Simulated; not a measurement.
# B7I: one candidate of a structure search

Aim: relax a trial structure of B7I and see where it ends.

Method: DFT PBE, scalar-relativistic, plane waves, PAW.

### 1 The system as given

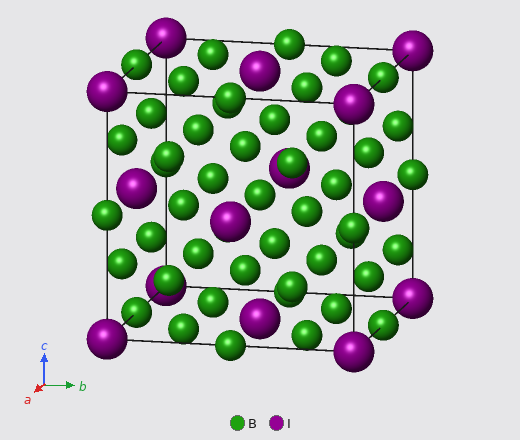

The starting structure, seen slightly off an axis (boron green, iodine purple). Atoms on the faces are drawn again on the opposite ones. The cell drawn here is the conventional one.

Coordinates:

```cif
data_structure
_symmetry_space_group_name_H-M 'P 1'
_symmetry_Int_Tables_number 1
_cell_length_a 5.0964
_cell_length_b 5.0964
_cell_length_c 5.0964
_cell_angle_alpha 60.000
_cell_angle_beta 60.000
_cell_angle_gamma 60.000
_cell_volume 93.60
loop_
_atom_site_label
_atom_site_type_symbol
_atom_site_fract_x
_atom_site_fract_y
_atom_site_fract_z
_atom_site_occupancy
B1 B 0.50000 0.00000 0.00000 1
B2 B 0.00000 0.50000 0.50000 1
B3 B 0.00000 0.50000 0.00000 1
B4 B 0.50000 0.00000 0.50000 1
B5 B 0.00000 0.00000 0.50000 1
B6 B 0.50000 0.50000 0.00000 1
B7 B 0.50000 0.50000 0.50000 1
I1 I 0.00000 0.00000 0.00000 1
```

A structure generator made this guess: species swapped into a database cell of MgPt7 (Fm-3m, No. 225), with I on the Mg sites and B on the Pt sites. Lengths come from tabulated atomic sizes and are only a guess.

### 2 A first look at the guess

Contents of input.yaml:

```yaml
crystal:
  lattice:
    - [0.0, 3.60371384, 3.60371384]
    - [3.60371384, 0.0, 3.60371384]
    - [3.60371384, 3.60371384, 0.0]
  atoms:
    - { symbol: B, position: [0.5, 0.0, 0.0] }
    - { symbol: B, position: [0.0, 0.5, 0.5] }
    - { symbol: B, position: [0.0, 0.5, 0.0] }
    - { symbol: B, position: [0.5, 0.0, 0.5] }
    - { symbol: B, position: [0.0, 0.0, 0.5] }
    - { symbol: B, position: [0.5, 0.5, 0.0] }
    - { symbol: B, position: [0.5, 0.5, 0.5] }
    - { symbol: I, position: [0.0, 0.0, 0.0] }
basis:
  ecutwfc: 420
kpoints:
  mp_grid: { grid: [4, 4, 4] }
hamiltonian:
  xc: pbe
scf:
  occupations: { method: gaussian, width: 0.1 }
  lower_state_search: "off"
output:
  forces: true
  stress: true
  eigenvalues: true
```

Started as:

```
$ dft run input.yaml --threads 1 --pin off --max-ram 2560MiB --backend cpu --events-out ev --progress --plain --runs-dir out
```

What it wrote:

```text
[... 31 lines left out ...]
SCF 1 converged in 6 iterations: F = -8582.498359 eV  dr2 = 6.17e-8
SCF converged after 6 iterations
Free energy (F): -8582.498359 eV
Harris-Foulkes:  -8582.498359 eV  (|F-HF|=5.05e-9)
Internal energy: -8582.463692 eV  (E = F + TS)
E sigma→0 (E₀):  -8582.481025 eV
Entropy (-TS):   -0.034667 eV (-4.333 meV/atom)
Fermi energy:    9.229573 eV
--- Per-component energies (eV) ---
  E_band       = -293.171501
  E_kinetic    = 449.203642
  E_local      = -2084.136651  (includes V_loc(G=0)·N_el)
  E_nonlocal   = 6.732160
  E_hartree    = 1065.201012
  E_xc         = -332.997106
  E_vxc        = -369.736540  (∫ρ·V_xc dr)
  E_paw        = -5359.814345  (= ΣΔE_a)
  E_vpaw       = -425.639907  (= ΣTr[D̂ρ^β])
  E_aug_tail   = -0.000038  (compensation charges beyond the density's cutoff)
  E_ewald      = -2326.652366
  E_smearing   = -0.034667  (= −TS)
  E_closure    = 0.000000  (closes the sum)
  Σ components = -8582.498359   (vs F -8582.498359, Δ=0.00e0)
--- Forces (eV/Å), atoms counted from 1 ---
  atom   1  B      0.00000000    -0.00000000     0.00000000
  atom   2  B      0.00000000    -0.00000000     0.00000000
  atom   3  B      0.00000000     0.00000000     0.00000000
  atom   4  B      0.00000000    -0.00000000    -0.00000000
  atom   5  B      0.00000000     0.00000000     0.00000000
  atom   6  B      0.00000000    -0.00000000    -0.00000000
  atom   7  B      0.00000000    -0.00000000    -0.00000000
  atom   8  I      0.00000000     0.00000000     0.00000000
  max |Σ_I F_I| component: 5.67e-30 eV/Å
--- Stress (GPa, compression-positive) ---
      -13.224774       0.000000      -0.000000
        0.000000     -13.224774      -0.000000
        0.000000       0.000000     -13.224774
  P = ⅓ Tr σ = -13.2248 GPa (-132.248 kbar)
--- Band table (eV; the first three rows and the last of 8) ---
  k-point 0: bands = ["-38.6140", "-38.6140", "-38.6111", "-38.6111", "-38.6111", "-7.5209", "-0.0493", "1.1981", "1.1981", "1.1981", "3.6056", "3.6056", "3.6056", "3.9863", "5.0803", "5.0803", "5.0803", "6.5132", "6.5747", "6.5747", "11.9791", "11.9791", "11.9791", "12.3409", "12.3409", "12.3409", "15.7930"]
  k-point 1: bands = ["-38.6141", "-38.6141", "-38.6112", "-38.6111", "-38.6111", "-7.3423", "-1.4074", "0.9868", "0.9868", "1.3327", "3.6011", "3.6158", "3.6158", "4.1163", "4.9886", "4.9886", "6.9144", "8.3979", "8.3979", "8.5290", "10.2142", "10.2396", "10.2396", "12.3209", "12.6713", "12.6713", "14.6218"]
  k-point 2: bands = ["-38.6141", "-38.6141", "-38.6112", "-38.6112", "-38.6112", "-7.1335", "-2.2608", "0.8435", "0.8435", "0.9718", "3.1631", "3.1631", "3.2726", "6.4364", "6.8523", "6.9683", "6.9683", "7.2896", "7.2896", "10.7564", "11.0248", "11.4399", "11.4399", "11.8911", "11.8911", "12.1475", "12.2323"]
  k-point 7: bands = ["-38.6141", "-38.6141", "-38.6112", "-38.6112", "-38.6111", "-7.0066", "-1.3064", "-1.3064", "-0.8525", "2.6062", "3.2339", "3.7388", "3.7388", "6.9517", "6.9517", "7.6212", "8.0440", "8.6475", "8.7825", "9.2205", "9.2205", "11.6486", "11.7005", "11.7005", "12.0634", "12.5086", "12.5635"]
```

Wall time 1 s (1 thread of Intel Xeon Platinum 8488C (Sapphire Rapids), shared host); peak memory 0.39 GiB.

The probe gives pressure -13.2 GPa, largest force 0.00 eV/Å, gap on this mesh none (metal). A guess like this is first relaxed loosely on the coarse mesh.

### 3 Coarse relaxation

Edit input.yaml of step 2 so:

```diff
@@ -27 +27,6 @@
   eigenvalues: true
+relax:
+  adjacent_minimum: "off"
+  f_tol: 0.04
+  max_steps: 70
+  cell: { stress_tol: 0.4 }
```

Started as:

```
$ dft run input.yaml --threads 1 --pin off --max-ram 2560MiB --backend cpu --events-out ev --progress --plain --runs-dir out
```

What it wrote:

```text
Warning: RAYON_NUM_THREADS=1 ignored (pool sized by the plan → 1); use --threads N
Engine: dft, x86_64-unknown-linux-gnu
Pseudopotentials: kind: paw
Pseudopotential: B, paw, valence charge 3, recommended cutoff 420 eV (normal), B.paw
Pseudopotential: I, paw, valence charge 17, recommended cutoff 420 eV (normal), I.paw
Functional definition: PBE
  parameter kappa = 0.804
  parameter beta = 0.06672455060314922
  exchange = pbe_x(kappa = kappa, mu = beta*pi^2/3)
  correlation = pbe_c(beta = beta)
Crystal: 8 atoms, lattice volume = 93.601 Å³
Basis set: ecut = 420 eV, 1837 PW (Γ), exchange–correlation on 72×72×72 points (8 copies of the dense FFT grid, shifted against one another)
Bands: 27, of which v1, the nominal top of the filled ones, is band 19 counted from 1 (18 counted from 0)
Symmetry: 48 space group operations
Space group: Fm-3m (ITA 225), of the structure as read, at distance tolerance 4.5e-5 Å
k-points: 8 of 64
Non-local potential: B, projectors of the file, l = 0: 2, l = 1: 2, l = 2: 1
Non-local potential: I, projectors of the file, l = 0: 2, l = 1: 2, l = 2: 2, l = 3: 2
PAW form: soft (Blöchl's): semilocal exchange-correlation on the pseudo side does not see the compensation charge
PAW one-centre angular grid: B, 110 points (default); XC on 64 Gauss nodes
PAW one-centre angular grid: I, 590 points (default); XC on 64 Gauss nodes
Initial density: superposition of atomic densities (neutral atoms: chi_scale 0, normalization atom), corrected by the library's trained network
Initial wavefunctions: pseudopotential atomic-orbital guess
Functional: x = pbe(κ = 0.804, μ = 0.2195149727645171), c = pbe(β = 0.06672455060314922)
SCF iter   1: F=—  HF=-8582.505027 eV  |F-HF|=—  |Δ(HF+E_count)|=         —  Δρ=3.91e-3  dr2=2.10e-2  ethr=1.77e-3  ⟨swp⟩=5.6  Hψ=1011  notcnv=0
preconditioner: auto → Kerker (q_TF=auto, 2.348 Å⁻¹)  [metal: Δε(μ)=0.066 eV  Ē_g=7.906 eV  σ=0.100 eV  W_gap=0.35  n_scr=14 (ndim 8)  ℏωp=20.3 eV  f_vac=0.000  D(μ)=7.36/eV (n_scr^D=64)]
SCF iter   2: F=—  HF=-8582.500100 eV  |F-HF|=—  |Δ(HF+E_count)|=   4.93e-3  Δρ=2.23e-3  dr2=6.04e-3  ethr=5.52e-5  ⟨swp⟩=1.5  Hψ=301  notcnv=0  defer=2
SCF iter   3: F=—  HF=-8582.498380 eV  |F-HF|=—  |Δ(HF+E_count)|=   1.72e-3  Δρ=3.31e-4  dr2=1.16e-4  ethr=1.59e-5  ⟨swp⟩=2.0  Hψ=312  notcnv=0  defer=2
SCF iter   4: F=—  HF=-8582.498351 eV  |F-HF|=—  |Δ(HF+E_count)|=   2.92e-5  Δρ=1.15e-4  dr2=1.63e-5  ethr=3.05e-7  ⟨swp⟩=2.6  Hψ=309  notcnv=0  defer=2
SCF iter   5: F=—  HF=-8582.498359 eV  |F-HF|=—  |Δ(HF+E_count)|=   8.40e-6  Δρ=2.98e-5  dr2=1.04e-6  ethr=4.28e-8  ⟨swp⟩=2.6  Hψ=298  notcnv=0  defer=2
SCF iter   6: F=-8582.498359 eV  HF=-8582.498359 eV  |F-HF|=4.90e-9  |Δ(HF+E_count)|=   1.51e-7  Δρ=8.36e-6  dr2=6.19e-8  ethr=2.63e-10  ⟨swp⟩=9.5  Hψ=1000  notcnv=0
SCF 1 converged in 6 iterations: F = -8582.498359 eV  dr2 = 6.19e-8
relax step   1: F+E_penalty+E_count = -8582.49835902 eV  Δ(F+E_penalty+E_count) = +0.000e0 eV  max|allowed force component| = 1.360e-29 eV/Å  Δτ_max = 0.0000 Å  P = -13.225 GPa  Ω = 93.601 Å³  (6 SCF iters, dr2 threshold 1.00e-7 eV, accepted)
Crystal: 8 atoms, lattice volume = 80.568 Å³
Basis set: ecut = 420 eV, 1591 PW (Γ), exchange–correlation on 72×72×72 points (8 copies of the dense FFT grid, shifted against one another)
Initial density: handed on by an earlier stage of this run
Initial wavefunctions: those handed on with the density
iter 1 solved again at ethr=5.72e-4 eV; its pass at ethr=3.10e-3 eV (dr2=2.17e-1 eV) is discarded
SCF iter   1: F=—  HF=-8583.314570 eV  |F-HF|=—  |Δ(HF+E_count)|=         —  Δρ=1.10e-2  dr2=2.23e-1  ethr=5.72e-4  ⟨swp⟩=1.0  Hψ=1313  notcnv=0
preconditioner: auto → Kerker (q_TF=auto, 2.407 Å⁻¹)  [metal: Δε(μ)=0.057 eV  Ē_g=8.751 eV  σ=0.100 eV  W_gap=0.31  n_scr=14 (ndim 8)  ℏωp=21.9 eV  f_vac=0.000  D(μ)=5.91/eV (n_scr^D=58)]
SCF iter   2: F=—  HF=-8583.259207 eV  |F-HF|=—  |Δ(HF+E_count)|=   5.54e-2  Δρ=5.87e-3  dr2=6.59e-2  ethr=5.72e-4  ⟨swp⟩=2.2  Hψ=279  notcnv=0
SCF iter   3: F=—  HF=-8583.237562 eV  |F-HF|=—  |Δ(HF+E_count)|=   2.16e-2  Δρ=7.34e-4  dr2=5.24e-4  ethr=1.73e-4  ⟨swp⟩=2.0  Hψ=364  notcnv=0
SCF iter   4: F=—  HF=-8583.237572 eV  |F-HF|=—  |Δ(HF+E_count)|=   1.01e-5  Δρ=2.48e-4  dr2=3.90e-5  ethr=1.38e-6  ⟨swp⟩=2.0  Hψ=356  notcnv=0
SCF iter   5: F=—  HF=-8583.237580 eV  |F-HF|=—  |Δ(HF+E_count)|=   7.75e-6  Δρ=4.97e-5  dr2=2.10e-6  ethr=1.03e-7  ⟨swp⟩=2.8  Hψ=339  notcnv=0
SCF iter   6: F=-8583.237579 eV  HF=-8583.237579 eV  |F-HF|=2.99e-8  |Δ(HF+E_count)|=   4.91e-7  Δρ=8.64e-6  dr2=8.10e-8  ethr=2.11e-9  ⟨swp⟩=7.8  Hψ=1017  notcnv=0
SCF 2 converged in 6 iterations: F = -8583.237579 eV  dr2 = 8.10e-8
relax step   2: F+E_penalty+E_count = -8583.23757944 eV  Δ(F+E_penalty+E_count) = -7.392e-1 eV  max|allowed force component| = 5.538e-30 eV/Å  Δτ_max = 0.0000 Å  P = -3.039 GPa  Ω = 80.568 Å³  energy of the carried Pulay correction = +9.159e-3 eV  (6 SCF iters, dr2 threshold 8.00e-7 eV, accepted)
Crystal: 8 atoms, lattice volume = 77.361 Å³
Basis set: ecut = 420 eV, 1459 PW (Γ), exchange–correlation on 72×72×72 points (8 copies of the dense FFT grid, shifted against one another)
iter 1 solved again at ethr=3.67e-5 eV; its pass at ethr=3.10e-3 eV (dr2=1.39e-2 eV) is discarded
SCF iter   1: F=—  HF=-8583.261923 eV  |F-HF|=—  |Δ(HF+E_count)|=         —  Δρ=3.00e-3  dr2=1.48e-2  ethr=3.67e-5  ⟨swp⟩=1.2  Hψ=1244  notcnv=0
preconditioner: auto → Kerker (q_TF=auto, 2.423 Å⁻¹)  [metal: Δε(μ)=0.035 eV  Ē_g=9.041 eV  σ=0.100 eV  W_gap=0.19  n_scr=14 (ndim 8)  ℏωp=22.3 eV  f_vac=0.000  D(μ)=6.63/eV (n_scr^D=64)]
SCF iter   2: F=—  HF=-8583.258241 eV  |F-HF|=—  |Δ(HF+E_count)|=   3.68e-3  Δρ=1.62e-3  dr2=4.44e-3  ethr=3.67e-5  ⟨swp⟩=1.5  Hψ=251  notcnv=0
SCF iter   3: F=—  HF=-8583.256784 eV  |F-HF|=—  |Δ(HF+E_count)|=   1.46e-3  Δρ=1.86e-4  dr2=2.81e-5  ethr=1.17e-5  ⟨swp⟩=2.0  Hψ=315  notcnv=0
SCF iter   4: F=—  HF=-8583.256783 eV  |F-HF|=—  |Δ(HF+E_count)|=   4.59e-7  Δρ=5.92e-5  dr2=2.08e-6  ethr=7.40e-8  ⟨swp⟩=2.0  Hψ=370  notcnv=0
SCF iter   5: F=-8583.256784 eV  HF=-8583.256784 eV  |F-HF|=4.71e-8  |Δ(HF+E_count)|=   3.90e-7  Δρ=1.23e-5  dr2=1.07e-7  ethr=2.11e-9  ⟨swp⟩=6.8  Hψ=1009  notcnv=0
SCF 3 converged in 5 iterations: F = -8583.256784 eV  dr2 = 1.07e-7
relax step   3: F+E_penalty+E_count = -8583.25678367 eV  Δ(F+E_penalty+E_count) = -1.920e-2 eV  max|allowed force component| = 3.833e-30 eV/Å  Δτ_max = 0.0000 Å  P = +1.478 GPa  Ω = 77.361 Å³  energy of the carried Pulay correction = +1.163e-2 eV  (5 SCF iters, dr2 threshold 8.00e-7 eV, accepted)
Crystal: 8 atoms, lattice volume = 78.382 Å³
Basis set: ecut = 420 eV, 1471 PW (Γ), exchange–correlation on 72×72×72 points (8 copies of the dense FFT grid, shifted against one another)
iter 1 solved again at ethr=4.11e-6 eV; its pass at ethr=3.10e-3 eV (dr2=1.56e-3 eV) is discarded
SCF iter   1: F=—  HF=-8583.261172 eV  |F-HF|=—  |Δ(HF+E_count)|=         —  Δρ=1.01e-3  dr2=1.63e-3  ethr=4.11e-6  ⟨swp⟩=1.5  Hψ=1263  notcnv=0
preconditioner: auto → Kerker (q_TF=auto, 2.418 Å⁻¹)  [metal: Δε(μ)=0.174 eV  Ē_g=9.023 eV  σ=0.100 eV  W_gap=0.50  n_scr=14 (ndim 8)  ℏωp=22.2 eV  f_vac=0.000  D(μ)=6.41/eV (n_scr^D=64)]
SCF iter   2: F=—  HF=-8583.260761 eV  |F-HF|=—  |Δ(HF+E_count)|=   4.11e-4  Δρ=5.48e-4  dr2=5.07e-4  ethr=4.11e-6  ⟨swp⟩=1.1  Hψ=227  notcnv=0
SCF iter   3: F=—  HF=-8583.260604 eV  |F-HF|=—  |Δ(HF+E_count)|=   1.58e-4  Δρ=5.70e-5  dr2=1.70e-6  ethr=1.34e-6  ⟨swp⟩=2.0  Hψ=315  notcnv=0
SCF iter   4: F=-8583.260604 eV  HF=-8583.260604 eV  |F-HF|=1.96e-8  |Δ(HF+E_count)|=   2.90e-7  Δρ=1.74e-5  dr2=2.03e-7  ethr=2.11e-9  ⟨swp⟩=8.2  Hψ=1092  notcnv=0
SCF 4 converged in 4 iterations: F = -8583.260604 eV  dr2 = 2.03e-7
relax step   4: F+E_penalty+E_count = -8583.26060396 eV  Δ(F+E_penalty+E_count) = -3.820e-3 eV  max|allowed force component| = 4.602e-30 eV/Å  Δτ_max = 0.0000 Å  P = -0.025 GPa  Ω = 78.382 Å³  energy of the carried Pulay correction = +1.083e-2 eV  (4 SCF iters, dr2 threshold 8.00e-7 eV, accepted)
Initial wavefunctions: pseudopotential atomic-orbital guess (no wavefunctions were taken with the density)
iter 1 solved again at ethr=2.01e-7 eV; its pass at ethr=3.10e-3 eV (dr2=7.65e-5 eV) is discarded
SCF iter   1: F=—  HF=-8583.253157 eV  |F-HF|=—  |Δ(HF+E_count)|=         —  Δρ=2.17e-4  dr2=4.01e-6  ethr=2.01e-7  ⟨swp⟩=2.9  Hψ=1478  notcnv=0
preconditioner: auto → Kerker (q_TF=auto, 2.418 Å⁻¹)  [metal: Δε(μ)=0.025 eV  Ē_g=8.973 eV  σ=0.100 eV  W_gap=0.14  n_scr=14 (ndim 8)  ℏωp=22.2 eV  f_vac=0.000  D(μ)=6.40/eV (n_scr^D=64)]
SCF iter   2: F=—  HF=-8583.253182 eV  |F-HF|=—  |Δ(HF+E_count)|=   2.50e-5  Δρ=1.16e-4  dr2=1.17e-6  ethr=1.06e-8  ⟨swp⟩=2.2  Hψ=374  notcnv=0
SCF iter   3: F=—  HF=-8583.253190 eV  |F-HF|=—  |Δ(HF+E_count)|=   7.87e-6  Δρ=1.10e-5  dr2=2.68e-8  ethr=3.08e-9  ⟨swp⟩=2.0  Hψ=332  notcnv=0
SCF iter   4: F=-8583.253190 eV  HF=-8583.253190 eV  |F-HF|=2.22e-10  |Δ(HF+E_count)|=   4.32e-8  Δρ=1.39e-6  dr2=8.30e-10  ethr=1.35e-11  ⟨swp⟩=5.6  Hψ=840  notcnv=0
SCF 5 converged in 4 iterations: F = -8583.253190 eV  dr2 = 8.30e-10
relax step   5: F+E_penalty+E_count = -8583.25318978 eV  Δ(F+E_penalty+E_count) = +7.414e-3 eV  max|allowed force component| = 5.386e-30 eV/Å  Δτ_max = 0.0000 Å  P = -0.101 GPa  Ω = 78.382 Å³  stress off target by 1.01e-1 GPa  SCF on the basis re-selected at this cell (its energy is not comparable with the rows above)  (4 SCF iters)
basis re-selected at this cell: Δ(F+E_penalty+E_count) = +7.414e-3 eV, ΔP = -0.076 GPa vs the last step (what re-selecting the basis moved, of the pressure what is left beyond the Pulay correction that the steps carried, after the strain that the cell walked since its last selection, with what the two solves' SCF thresholds leave and, on support functions, any second-order correction that the steps lacked; it is no measure of the basis error at this ecutwfc). This SCF's stress stands 1.01e-1 GPa from its target on what of the cell is left free (relax.cell.stress_tol is 4.00e-1 GPa) and its largest allowed force component is 5.39e-30 eV/Å (relax.f_tol is 4.00e-2 eV/Å): within both
SCF converged after 4 iterations
Free energy (F): -8583.253190 eV
Harris-Foulkes:  -8583.253190 eV  (|F-HF|=2.22e-10)
Internal energy: -8583.221202 eV  (E = F + TS)
E sigma→0 (E₀):  -8583.237196 eV
Entropy (-TS):   -0.031988 eV (-3.998 meV/atom)
Fermi energy:    12.044768 eV
--- Per-component energies (eV) ---
  E_band       = -218.225415
  E_kinetic    = 477.481557
  E_local      = -1894.422582  (includes V_loc(G=0)·N_el)
  E_nonlocal   = 3.302443
  E_hartree    = 1002.445450
  E_xc         = -342.559140
  E_vxc        = -382.499014  (∫ρ·V_xc dr)
  E_paw        = -5361.044301  (= ΣΔE_a)
  E_vpaw       = -426.978798  (= ΣTr[D̂ρ^β])
  E_aug_tail   = 0.000089  (compensation charges beyond the density's cutoff)
  E_ewald      = -2468.424719
  E_smearing   = -0.031988  (= −TS)
  E_closure    = 0.000000  (closes the sum)
  Σ components = -8583.253190   (vs F -8583.253190, Δ=0.00e0)
--- Forces (eV/Å), atoms counted from 1 ---
  atom   1  B      0.00000000    -0.00000000     0.00000000
  atom   2  B      0.00000000    -0.00000000     0.00000000
  atom   3  B      0.00000000    -0.00000000     0.00000000
  atom   4  B      0.00000000    -0.00000000     0.00000000
  atom   5  B      0.00000000    -0.00000000     0.00000000
  atom   6  B      0.00000000    -0.00000000     0.00000000
  atom   7  B      0.00000000    -0.00000000     0.00000000
  atom   8  I      0.00000000    -0.00000000     0.00000000
  max |Σ_I F_I| component: 3.03e-29 eV/Å
--- Stress (GPa, compression-positive) ---
       -0.101136       0.000000       0.000000
        0.000000      -0.101136       0.000000
        0.000000       0.000000      -0.101136
  P = ⅓ Tr σ = -0.1011 GPa (-1.011 kbar)
--- Band table (eV; the first three rows and the last of 8) ---
  k-point 0: bands = ["-36.4095", "-36.4095", "-36.4084", "-36.4084", "-36.4084", "-6.3808", "2.1423", "2.4688", "2.4688", "2.4688", "5.3906", "5.7846", "5.7846", "5.7846", "6.6719", "6.6719", "6.6719", "9.2284", "9.2284", "9.3690", "14.6591", "14.6591", "14.6591", "15.4850", "15.4850", "15.4850", "19.3681"]
  k-point 1: bands = ["-36.4096", "-36.4096", "-36.4085", "-36.4084", "-36.4084", "-6.1188", "-0.1015", "2.3161", "2.3161", "3.2030", "5.4241", "5.4256", "5.4256", "5.8129", "7.0485", "7.0485", "9.2737", "11.1761", "11.1761", "11.3860", "12.7097", "12.7097", "12.9199", "15.0508", "15.7869", "15.7869", "18.0971"]
  k-point 2: bands = ["-36.4096", "-36.4096", "-36.4085", "-36.4085", "-36.4085", "-5.7902", "-1.2541", "2.2092", "2.2092", "2.7664", "4.8597", "4.8597", "4.9975", "8.6897", "9.1931", "9.4066", "9.4066", "9.5301", "9.5301", "13.8357", "14.2630", "14.4500", "14.4500", "14.8571", "14.8571", "15.2245", "15.2507"]
  k-point 7: bands = ["-36.4096", "-36.4096", "-36.4085", "-36.4085", "-36.4085", "-5.5895", "-0.1699", "-0.1699", "0.3195", "4.2312", "5.2553", "5.5196", "5.5196", "9.2875", "9.2875", "9.5935", "10.7958", "10.7964", "11.8723", "12.0440", "12.0440", "14.5535", "14.6122", "14.6122", "15.4153", "15.6201", "15.6327"]
--- Relaxed structure (4 steps of the walk, 4 accepted, 1 SCFs on fresh bases) ---
  F+E_penalty+E_count = -8583.25318978 eV   max|allowed force component| = 5.386e-30 eV/Å   (the final SCF, on the basis selected at the relaxed cell)
  cell:  # Å, volume = 78.3819 Å³
    - [4.8406034312508105e-34, 3.396736901590508, 3.396736901590508]
    - [3.396736901590508, 3.104992332545758e-35, 3.396736901590508]
    - [3.396736901590508, 3.396736901590508, 1.1775086307269652e-33]
  atoms:
    - { symbol: B, position: [0.49999999999999994, 0.0, 0.0] }
    - { symbol: B, position: [0.0, 0.49999999999999994, 0.4999999999999999] }
    - { symbol: B, position: [0.0, 0.49999999999999994, 0.0] }
    - { symbol: B, position: [0.49999999999999994, 0.0, 0.4999999999999999] }
    - { symbol: B, position: [-6.860419846589359e-36, -6.860419846589359e-36, 0.49999999999999994] }
    - { symbol: B, position: [0.49999999999999994, 0.49999999999999994, 0.0] }
    - { symbol: B, position: [0.49999999999999994, 0.49999999999999994, 0.49999999999999994] }
    - { symbol: I, position: [2.5062503210204936e-33, -2.337014404185707e-33, -9.853538578867878e-34] }
```

It took 5 s on 1 thread of Intel Xeon Platinum 8488C (Sapphire Rapids), shared host; peak memory 0.41 GiB.

Relaxation path:

```
step  E - E(step 1) (eV/cell)  largest force component (eV/Å)  pressure (GPa)  volume (Å³)
   1                   0.0000                          0.0000          -13.22        93.60
   2                  -0.7392                          0.0000           -3.04        80.57
   3                  -0.7584                          0.0000            1.48        77.36
   4                  -0.7622                          0.0000           -0.03        78.38
   5                  -0.7548                          0.0000           -0.10        78.38
```

Step 1 is the start. Step 5 repeats the geometry before it on a plane-wave basis chosen anew for that cell, so its energy need not be comparable with the rows above.

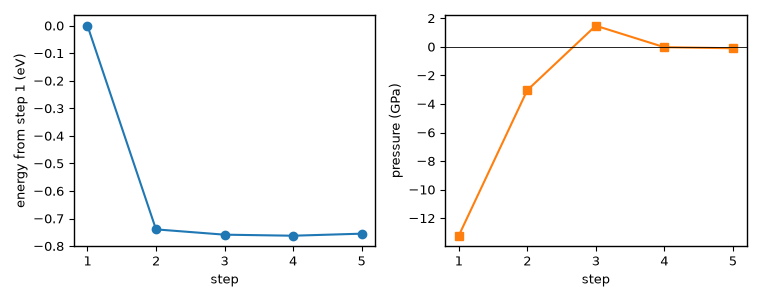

Energy and pressure along the relaxation.

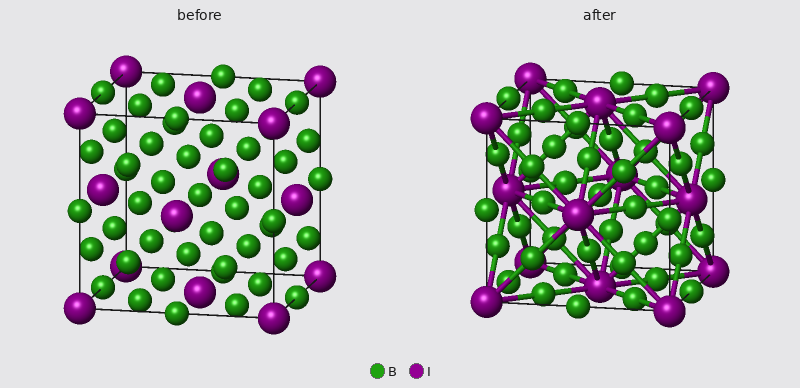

Before and after, at one scale.

Lengths and angles in the start's conventional setting:

|  | before | after | change |
| --- | --- | --- | --- |
| a (Å) | 7.207 | 6.793 | -5.7 % |
| b (Å) | 7.207 | 6.793 | -5.7 % |
| c (Å) | 7.207 | 6.793 | -5.7 % |
| volume (Å³/atom) | 11.70 | 9.80 | -16.3 % |
| shortest distance (Å) | 2.548 | 2.402 | -5.7 % |
| space group (0.01 Å) | Fm-3m | Fm-3m | same |

Forces and stress were held to the start's 48 operations: a distortion of lower symmetry was not tested.

[end of part 1 of 2]
